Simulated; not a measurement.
# Infrared lines of BaAlGeH

BaAlGeH (space group P3m1, No. 156); a = 4.329 Å and c = 5.092 Å. Zone-centre modes computed with PBEsol from force constants that density-functional perturbation theory gave on 2 × 2 × 2 wavevectors (a plane-wave cutoff of 420 eV and 10 × 10 × 8 k-points), at the computed lattice constants. Each line is drawn with a width of 10 cm⁻¹, chosen for the plot; the lines are those of transverse modes, and the longitudinal ones of polar modes lie higher.

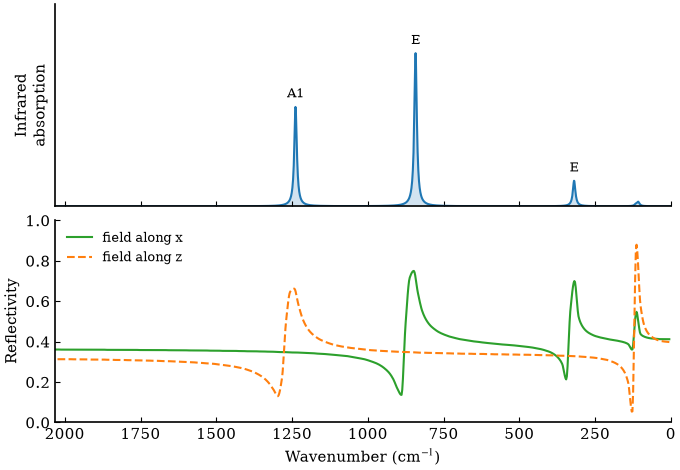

The primitive cell has four atoms, so there are 9 optical modes at the zone centre; they fall on six frequencies. In the infrared spectrum the E mode at 842.3 cm⁻¹ is the strongest. The reflectivity treats each mode as an oscillator whose damping is assumed to be 2 % of its frequency.

| frequency (cm⁻¹) | modes | symmetry | infrared (strongest = 100) |
| --- | --- | --- | --- |
| 107.4 | 1 | A1 | 2.7 |
| 115.4 | 2 | E | 1.1 |
| 204.8 | 1 | A1 | 0 |
| 319.1 | 2 | E | 17 |
| 842.3 | 2 | E | 100 |
| 1238.3 | 1 | A1 | 65 |

Measured cost: 15 min on 4 threads of Arm Neoverse N1, shared host (DFPT phonons, PBEsol, BaAlGeH, 4 atoms, k-mesh 10×10×8, cutoff 420 eV, q-mesh 2×2×2).
